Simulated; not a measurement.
# V_B (site 2) in B (R-3m), charge +1

Wanted: the geometry of V_B (site 2) at charge +1 in B (R-3m), and the states that it brings. We take a cell of 96 host atoms with 1 B taken out.

Main program and level: unnamed code; plane-wave PAW DFT, PBEsol; relaxation and single points of a defect supercell at fixed charge in a uniform background.

## Step 1: Starting point

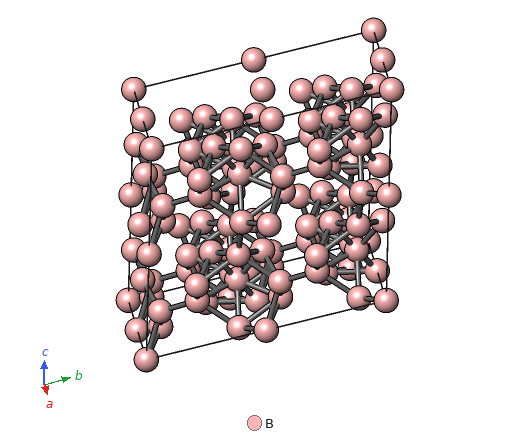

Start, viewed slightly off an axis; boron pink. Bonds to atoms that aren't drawn are left out. Some periodic images of atoms are drawn too.

The cell holds 95 atoms: 95 B. Its edges and angles: a = 10.057 Å, b = 10.057 Å, c = 10.057 Å, α = 58.0°, β = 58.0°, γ = 58.0°. It derives from B (space group R-3m). Nearest the centre at fractional (0.611, 0.611, 0.315): B58 at 1.77 Å, B35 at 1.77 Å, B74 at 1.79 Å, B29 at 1.79 Å, B52 at 1.79 Å, B80 at 1.99 Å, B79 at 1.99 Å, B36 at 2.67 Å. The cell carries charge +1.

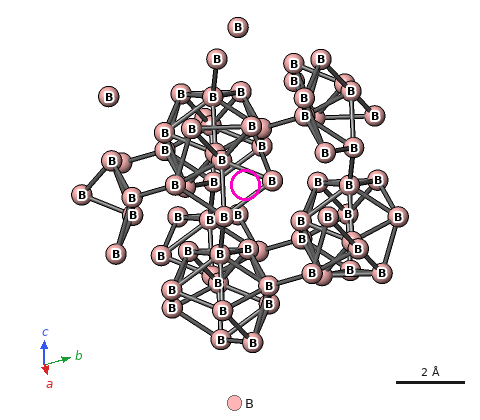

The atoms within 5 Å of the centre. A ring marks the centre wherever it is empty. Bonds to atoms that aren't drawn are left out.

Screening for the image-charge correction: ε∞ = (10.40, 10.40, 7.74), ε0 = (10.58, 10.58, 7.78), from a response run on this crystal (DFPT, PBEsol) at that run's own cell.

The cell's shortest repeat is 9.8 Å.

Spin is on, and the cell's moment is fixed at 2 μB.

## Step 2: Relaxing the atoms, PBEsol

Random displacements of about 0.05 Å break the site symmetry at the start, so that the relaxation can reach a distorted minimum if there is one. Forces are taken at one point at (¼, ¼, ¼). The cell holds 1 electron fewer than the neutral one, with a uniform background that keeps it neutral on the whole. The moment is locked at 2 μB to get this spin state; other moments, where tried, are runs of their own.

File qp1_M2.relax/input.yaml:

```yaml
crystal:
  lattice:
    - [2.43814393, 1.40766305, 4.16643309]
    - [-2.43814393, 1.40766305, 4.16643309]
    - [0.0, -2.8153261, 4.16643309]
  atoms:
    - { symbol: B, position: [0.01061714, 0.65382302, 0.01061714] }
    - { symbol: B, position: [0.01061714, 0.01061714, 0.65382302] }
    - { symbol: B, position: [0.65382302, 0.01061714, 0.01061714] }
    - { symbol: B, position: [0.34617698, 0.98938286, 0.98938286] }
    - { symbol: B, position: [0.98938286, 0.34617698, 0.98938286] }
    - { symbol: B, position: [0.98938286, 0.98938286, 0.34617698] }
    - { symbol: B, position: [0.22158835, 0.62980812, 0.22158835] }
    - { symbol: B, position: [0.22158835, 0.22158835, 0.62980812] }
    - { symbol: B, position: [0.62980812, 0.22158835, 0.22158835] }
    - { symbol: B, position: [0.37019188, 0.77841165, 0.77841165] }
    - { symbol: B, position: [0.77841165, 0.37019188, 0.77841165] }
    - { symbol: B, position: [0.77841165, 0.77841165, 0.37019188] }
  supercell: [2, 2, 2]
  defects: [{ vacancy: 79 }]
total_charge: 1
basis:
  ecutwfc: 420
  xc_grid: 2
hamiltonian:
  xc: pbesol
  pseudopotentials: { kind: paw, paw: { folder: soft_1 }, xc_functional: pbe }
kpoints:
  mp_grid: { grid: [1, 1, 1], shift: [0.25, 0.25, 0.25] }
magnetization:
  spin_polarized: true
  initial_magnetization: 2
  spin_locking: { lock_magnetization: hard }
scf:
  occupations: { method: fixed }
  max_iter: 80
output:
  forces: true
  charged_corrections: { epsilon: [10.4, 10.4, 7.74], static_epsilon: [10.58, 10.58, 7.78] }
relax:
  f_tol: 0.02
  max_steps: 80
  random_displacement: { amplitude: 0.05, seed: 3876 }
checkpoint:
  write: "../qp1_M2.relax.run"
  compress: false
  write_wavefunctions: true
  write_every: 100000
```

Run with:

```bash
> dft run input.yaml --threads 4 --pin off --max-ram 7536MiB --backend cpu --events-out ev --progress --plain --runs-dir out
```

Numbers of over 12 decimals in the logs are rounded to 6 here.

Output:

```text
[... repeated set-up lines and file paths are left out, and long positions are rounded to six places ...]
Engine: dft, x86_64-unknown-linux-gnu
Pseudopotentials: kind: paw
Pseudopotential: B, paw, valence charge 3, recommended cutoff 420 eV (normal), soft_1/B.paw
Functional definition: PBEsol
  exchange = pbesol_x
  correlation = pbesol_c
Crystal: 95 atoms, lattice volume = 686.379 Å³
Basis set: ecut = 420 eV, 13449 PW (Γ), exchange–correlation on 144×144×144 points (8 copies of the dense FFT grid, shifted against one another)
Bands: 238, of which v1, the nominal top of the filled ones, is band 142 counted from 1 (141 counted from 0)
Symmetry: 1 space group operations
k-points: 1
Non-local potential: B, projectors of the file, l = 0: 2, l = 1: 2, l = 2: 1
PAW form: soft (Blöchl's): semilocal exchange-correlation on the pseudo side does not see the compensation charge
PAW frozen core: B, regenerated for the run's functional, and the local potential with it (the file was generated under x = pbe(κ = 0.804, μ = 0.219515), c = pbe(β = 0.066725))
PAW one-centre angular grid: B, 110 points (default); XC on 64 Gauss nodes
Initial density: superposition of atomic densities (chi_scale 0.1, normalization cell)
Starting moments: Σ|m| = 2 μB on 95 of 95 sites
Initial wavefunctions: pseudopotential atomic-orbital guess
Functional: x = pbesol(κ = 0.804, μ = 0.123457), c = pbesol(β = 0.046)
SCF iter   1: F=—  HF=-14540.338444 eV  |F-HF|=—  |Δ(HF+E_count)|=         —  Δρ=4.84e-2 (↑4.76e-2 ↓4.84e-2)  dr2=9.86e1  dr2_m=1.90e-1  M=2.000 μB ∫|m|=2.001 μB  β_m=0.30  ethr=3.10e-3  ⟨swp⟩=5.0  Hψ=1958  notcnv=0  defer=182
preconditioner: auto → Resta (q_TF=auto, 2.355 Å⁻¹)  ε∞=4.5  [insulator: Δε(μ)=0.169 eV  Ē_g=12.837 eV  n_scr=156 (ndim 8)  ℏωp=23.9 eV  f_vac=0.000  ε∞_Penn≈4.5]
spin=Collinear: Resta preconditioning applied to the charge; magnetization (m = ρ↑ − ρ↓) channel mixes plain (no charge-response kernel on spin).
SCF iter   2: F=—  HF=-14522.380737 eV  |F-HF|=—  |Δ(HF+E_count)|=    1.80e1  Δρ=3.35e-2 (↑3.35e-2 ↓3.32e-2)  dr2=4.58e1  dr2_m=5.73e-2  M=2.000 μB ∫|m|=2.016 μB  β_m=0.60  ethr=3.10e-3  ⟨swp⟩=2.0  Hψ=696  notcnv=0  defer=182
SCF iter   3: F=—  HF=-14508.356559 eV  |F-HF|=—  |Δ(HF+E_count)|=    1.40e1  Δρ=1.83e-2 (↑7.47e-3 ↓1.83e-2)  dr2=1.62e1  dr2_m=3.08e-1  M=2.000 μB ∫|m|=2.081 μB  β_m=0.51  ethr=3.10e-3  ⟨swp⟩=3.0  Hψ=859  notcnv=0  defer=181
SCF iter   4: F=—  HF=-14506.092295 eV  |F-HF|=—  |Δ(HF+E_count)|=    2.26e0  Δρ=3.86e-3 (↑3.58e-3 ↓3.86e-3)  dr2=6.10e-1  dr2_m=3.92e-3  M=2.000 μB ∫|m|=2.128 μB  β_m=0.73  ethr=3.10e-3  ⟨swp⟩=2.0  Hψ=454  notcnv=0  defer=187
SCF iter   5: F=—  HF=-14505.999878 eV  |F-HF|=—  |Δ(HF+E_count)|=   9.24e-2  Δρ=1.13e-3 (↑1.07e-3 ↓1.13e-3)  dr2=7.82e-2  dr2_m=1.64e-4  M=2.000 μB ∫|m|=2.144 μB  β_m=0.73  ethr=2.15e-4  ⟨swp⟩=2.5  Hψ=739  notcnv=0  defer=187
SCF iter   6: F=—  HF=-14505.996235 eV  |F-HF|=—  |Δ(HF+E_count)|=   3.64e-3  Δρ=4.91e-4 (↑4.70e-4 ↓4.91e-4)  dr2=9.11e-3  dr2_m=5.92e-5  M=2.000 μB ∫|m|=2.149 μB  β_m=0.86  ethr=2.76e-5  ⟨swp⟩=2.0  Hψ=467  notcnv=0  defer=188
SCF iter   7: F=—  HF=-14506.000537 eV  |F-HF|=—  |Δ(HF+E_count)|=   4.30e-3  Δρ=1.58e-4 (↑1.40e-4 ↓1.58e-4)  dr2=1.36e-3  dr2_m=5.90e-6  M=2.000 μB ∫|m|=2.149 μB  β_m=0.87  ethr=3.21e-6  ⟨swp⟩=2.0  Hψ=620  notcnv=0  defer=188
SCF iter   8: F=—  HF=-14506.000639 eV  |F-HF|=—  |Δ(HF+E_count)|=   1.02e-4  Δρ=6.50e-5 (↑4.55e-5 ↓6.50e-5)  dr2=2.41e-4  dr2_m=2.84e-6  M=2.000 μB ∫|m|=2.148 μB  β_m=0.86  ethr=4.80e-7  ⟨swp⟩=2.0  Hψ=591  notcnv=0  defer=188
SCF iter   9: F=—  HF=-14506.000662 eV  |F-HF|=—  |Δ(HF+E_count)|=   2.25e-5  Δρ=3.14e-5 (↑1.51e-5 ↓3.14e-5)  dr2=3.84e-5  dr2_m=1.13e-6  M=2.000 μB ∫|m|=2.148 μB  β_m=0.91  ethr=8.49e-8  ⟨swp⟩=2.0  Hψ=471  notcnv=0  defer=188
SCF iter  10: F=—  HF=-14506.000665 eV  |F-HF|=—  |Δ(HF+E_count)|=   2.84e-6  Δρ=1.29e-5 (↑4.68e-6 ↓1.29e-5)  dr2=6.72e-6  dr2_m=2.04e-7  M=2.000 μB ∫|m|=2.148 μB  β_m=0.87  ethr=3.52e-9  ⟨swp⟩=4.0  Hψ=1056  notcnv=0
SCF iter  11: F=—  HF=-14506.000664 eV  |F-HF|=—  |Δ(HF+E_count)|=   7.77e-7  Δρ=6.61e-6 (↑1.84e-6 ↓6.61e-6)  dr2=1.51e-6  dr2_m=6.37e-8  M=2.000 μB ∫|m|=2.148 μB  β_m=0.87  ethr=2.37e-9  ⟨swp⟩=3.0  Hψ=878  notcnv=0
SCF iter  12: F=-14506.000663 eV  HF=-14506.000663 eV  |F-HF|=4.44e-8  |Δ(HF+E_count)|=   2.82e-7  Δρ=1.19e-6 (↑1.19e-6 ↓1.18e-6)  dr2=8.98e-8  dr2_m=6.13e-10  M=2.000 μB ∫|m|=2.148 μB  ethr=5.32e-10  ⟨swp⟩=3.0  Hψ=781  notcnv=0
SCF 1 converged in 12 iterations: F = -14506.000663 eV  dr2 = 8.98e-8
  greatest PAW one-centre occupation: 0.560 electrons in one spin orbital (limit 2), on the B atom at site 49 (counted from 0), in its partial waves of l = 0
relax step   1: F+E_penalty+E_count = -14506.00066341 eV  Δ(F+E_penalty+E_count) = +0.000e0 eV  max|allowed force component| = 2.960e0 eV/Å  Δτ_max = 0.0000 Å  (12 SCF iters, dr2 threshold 1.00e-5 eV, accepted)
[... the SCF cycles and remarks between the steps are left out from here to the last step ...]
relax step   2: F+E_penalty+E_count = -14508.35556749 eV  Δ(F+E_penalty+E_count) = -2.355e0 eV  max|allowed force component| = 1.419e0 eV/Å  Δτ_max = 0.0849 Å  (5 SCF iters, dr2 threshold 1.00e-4 eV, accepted)
relax step   3: F+E_penalty+E_count = -14508.97628430 eV  Δ(F+E_penalty+E_count) = -6.207e-1 eV  max|allowed force component| = 6.787e-1 eV/Å  Δτ_max = 0.2000 Å  (6 SCF iters, dr2 threshold 1.00e-4 eV, accepted)
relax step   4: F+E_penalty+E_count = -14509.13477113 eV  Δ(F+E_penalty+E_count) = -1.585e-1 eV  max|allowed force component| = 1.967e0 eV/Å  Δτ_max = 0.1798 Å  (5 SCF iters, dr2 threshold 1.00e-4 eV, accepted)
relax step   5: F+E_penalty+E_count = -14509.35274629 eV  Δ(F+E_penalty+E_count) = -2.180e-1 eV  max|allowed force component| = 5.630e-1 eV/Å  Δτ_max = 0.0937 Å  (5 SCF iters, dr2 threshold 1.00e-4 eV, accepted)
relax step   6: F+E_penalty+E_count = -14509.36686516 eV  Δ(F+E_penalty+E_count) = -1.412e-2 eV  max|allowed force component| = 7.678e-2 eV/Å  Δτ_max = 0.0181 Å  (4 SCF iters, dr2 threshold 2.60e-5 eV, accepted)
SCF iter   1: F=—  HF=-14509.367509 eV  |F-HF|=—  |Δ(HF+E_count)|=         —  Δρ=1.31e-4 (↑1.31e-4 ↓1.31e-4)  dr2=6.65e-4  dr2_m=3.53e-7  M=2.000 μB ∫|m|=2.140 μB  β_m=0.30  ethr=2.99e-6  ⟨swp⟩=4.0  Hψ=886  notcnv=0  defer=188
SCF iter   2: F=—  HF=-14509.367397 eV  |F-HF|=—  |Δ(HF+E_count)|=   1.12e-4  Δρ=8.71e-5 (↑8.71e-5 ↓8.65e-5)  dr2=2.23e-4  dr2_m=1.71e-7  M=2.000 μB ∫|m|=2.140 μB  β_m=0.53  ethr=2.34e-7  ⟨swp⟩=1.0  Hψ=492  notcnv=0  defer=176
SCF iter   3: F=—  HF=-14509.367332 eV  |F-HF|=—  |Δ(HF+E_count)|=   6.52e-5  Δρ=1.82e-5 (↑1.82e-5 ↓1.80e-5)  dr2=6.05e-6  dr2_m=1.33e-8  M=2.000 μB ∫|m|=2.140 μB  β_m=0.65  ethr=7.86e-8  ⟨swp⟩=2.0  Hψ=534  notcnv=0  defer=176
SCF iter   4: F=—  HF=-14509.367520 eV  |F-HF|=—  |Δ(HF+E_count)|=   1.88e-4  Δρ=2.61e-6 (↑2.61e-6 ↓2.58e-6)  dr2=1.81e-7  dr2_m=7.90e-10  M=2.000 μB ∫|m|=2.140 μB  β_m=0.70  ethr=2.13e-9  ⟨swp⟩=2.0  Hψ=574  notcnv=0  defer=176
SCF iter   5: F=-14509.367520 eV  HF=-14509.367520 eV  |F-HF|=4.65e-9  |Δ(HF+E_count)|=   2.41e-8  Δρ=7.10e-7 (↑7.06e-7 ↓7.10e-7)  dr2=1.48e-8  dr2_m=1.08e-10  M=2.000 μB ∫|m|=2.140 μB  ethr=3.52e-11  ⟨swp⟩=3.0  Hψ=1052  notcnv=0
SCF 7 converged in 5 iterations: F = -14509.367520 eV  dr2 = 1.48e-8
relax step   7: F+E_penalty+E_count = -14509.36752044 eV  Δ(F+E_penalty+E_count) = -6.553e-4 eV  max|allowed force component| = 1.425e-2 eV/Å  Δτ_max = 0.0034 Å  (5 SCF iters, accepted)
NSCF: frozen V_eff on 1 k-points
the band table was solved once a step of the walk had ended and its energy, with any forces and stress, was formed, with the checks that follow a solve (2524 applications of the Hamiltonian). They found nothing against the state; [...]
SCF converged after 5 iterations
Magnetization: 2.0000 μB (143.0000 up, 141.0000 down)
Absolute magnetization: 2.1423 μB (∫|ρ↑−ρ↓|, with the PAW one-centre terms)
Spin contamination: 0.0029 ħ² per cell (⟨S²⟩ above its minimum at these occupations)
Per-site moments (μB) at R_I (Å): [(0.00090347, 0.686908), (0.00189445, 0.685140), (0.000905761, 0.686960), [... 92 left out ...]
Free energy (F): -14509.367520 eV
Harris-Foulkes:  -14509.367520 eV  (|F-HF|=4.65e-9)
Internal energy: -14509.367520 eV  (E = F + TS)
E sigma→0 (E₀):  -14509.367520 eV
Fermi energy:    8.979241 (↑ 9.013116, ↓ 8.333140) eV
--- Per-component energies (eV) ---
  E_band       = 719.148589
  E_kinetic    = 4730.586552
  E_local      = -2552.002127  (includes V_loc(G=0)·N_el)
  E_nonlocal   = 750.972397
  E_hartree    = 851.264228
  E_xc         = -3104.444531
  E_vxc        = -3665.934145  (∫ρ·V_xc dr)
  E_paw        = -7127.956019  (= ΣΔE_a)
  E_vpaw       = -247.003064  (= ΣTr[D̂ρ^β])
  E_aug_tail   = 0.000631  (compensation charges beyond the density's cutoff)
  E_ewald      = -8059.186189
  E_core_change = 1.397536  (= ΣΔE_core)
  E_smearing   = -0.000000  (= −TS)
  E_closure    = -0.000000  (closes the sum)
  E_deformation_potential = 18.804943  (in the stress; not in F)
  Σ components = -14509.367520   (vs F -14509.367520, Δ=0.00e0)
--- Forces (eV/Å), atoms counted from 1 ---
  atom   1  B     -0.00161862    -0.00110790     0.00357562
  atom   2  B      0.00078176    -0.00061264     0.00081994
  [... 26 atoms left out ...]
  atom  29  B     -0.00232874    -0.00138147    -0.00161419
  [... 5 atoms left out ...]
  atom  35  B     -0.00019209     0.00151510     0.00405523
  atom  36  B      0.00100158    -0.00205751     0.00002724
  [... 15 atoms left out ...]
  atom  52  B     -0.00103413     0.00008247    -0.00353314
  [... 5 atoms left out ...]
  atom  58  B      0.00055437     0.00291281    -0.00089215
  [... 1 atom left out ...]
  atom  60  B      0.00060735     0.00358246    -0.00119690
  atom  61  B     -0.00219622    -0.00519620     0.00041412
  [... 12 atoms left out ...]
  atom  74  B      0.00657581    -0.00229963     0.00021455
  [... 4 atoms left out ...]
  atom  79  B      0.01371380    -0.00470662     0.00073599
  atom  80  B     -0.01425152    -0.00271967     0.00258428
  [... 15 atoms left out ...]
  max |Σ_I F_I| component: 1.63e-5 eV/Å
--- Charged-cell corrections in eV (Makov–Payne, q = +1.000 e, ε = [10.580, 10.580, 7.780]) ---
  F (periodic)     = -14509.367520  (uncorrected; the corrections below are reported, never added to it)
  E_corr1          = +0.245165  (monopole, q²α_M/2ε̄L, of the cell on which ε is isotropic)
  F Makov-Payne    = -14509.122356  (F + E_corr1; no measured alignment; for a localised charge, not one spread in a band: unchecked)
  no potential alignment in this run, which stands beside a crystal: run the host's input off dft write-host-input, and read the two finished runs by dft place-levels (neither reads a slab, a wire or a sheet, whose cell leaves a vacuum)
--- Band table (eV) ---
  k-point 0 ↑: bands = ["-7.1604", "-6.6467", "-6.3269", "-6.3103", [... 230 left out ...] "18.5647", "18.6727", "18.6790", "18.6979"]
  k-point 0 ↓: bands = ["-7.1162", "-6.6290", "-6.2814", "-6.2665", [... 230 left out ...] "18.6057", "18.7142", "18.7169", "18.7396"]
--- Relaxed structure (7 steps of the walk, 7 accepted, 0 SCFs on fresh bases) ---
  F+E_penalty+E_count = -14509.36752044 eV   max|allowed force component| = 1.425e-2 eV/Å
  atoms:
    - { symbol: B, position: [0.001082, 0.328930, 0.007960] }
    - { symbol: B, position: [0.006125, 0.005745, 0.325241] }
    [... 26 atoms left out ...]
    - { symbol: B, position: [0.488845, 0.669567, 0.504229] }
    [... 5 atoms left out ...]
    - { symbol: B, position: [0.389002, 0.685758, 0.390806] }
    - { symbol: B, position: [0.399546, 0.873726, 0.192439] }
    [... 15 atoms left out ...]
    - { symbol: B, position: [0.669984, 0.488385, 0.504350] }
    [... 5 atoms left out ...]
    - { symbol: B, position: [0.686085, 0.388759, 0.390848] }
    [... 1 atom left out ...]
    - { symbol: B, position: [0.874049, 0.399155, 0.192538] }
    - { symbol: B, position: [0.503958, 0.326298, 0.507004] }
    [... 12 atoms left out ...]
    - { symbol: B, position: [0.502503, 0.502364, 0.331647] }
    [... 4 atoms left out ...]
    - { symbol: B, position: [0.627182, 0.804374, 0.108769] }
    - { symbol: B, position: [0.804704, 0.626770, 0.108837] }
    [... 15 atoms left out ...]
```

Wall time 34 s (4 threads of AMD EPYC 9B45 (Zen 5), shared host); peak memory 2.1 GiB; 2.1 min of CPU time.

(Continued in part 2 of 2.)

[Logs are printed without paths, hosts, clocks, repeated set-up lines and the standing remarks that a program may print on its own settings, such as how far it seeks lower states.]

[Hosts, paths, dates, database ids (printed as entryN), source tags and the programs' standing remarks are cut or masked in the printed files.]

[A defect's name tells the site on which it was built; relaxed atoms can leave that site.]

[For some hosts the program warned that the k-mesh of the response run may be too coarse for force constants and the static dielectric constant; such warnings are not shown here.]
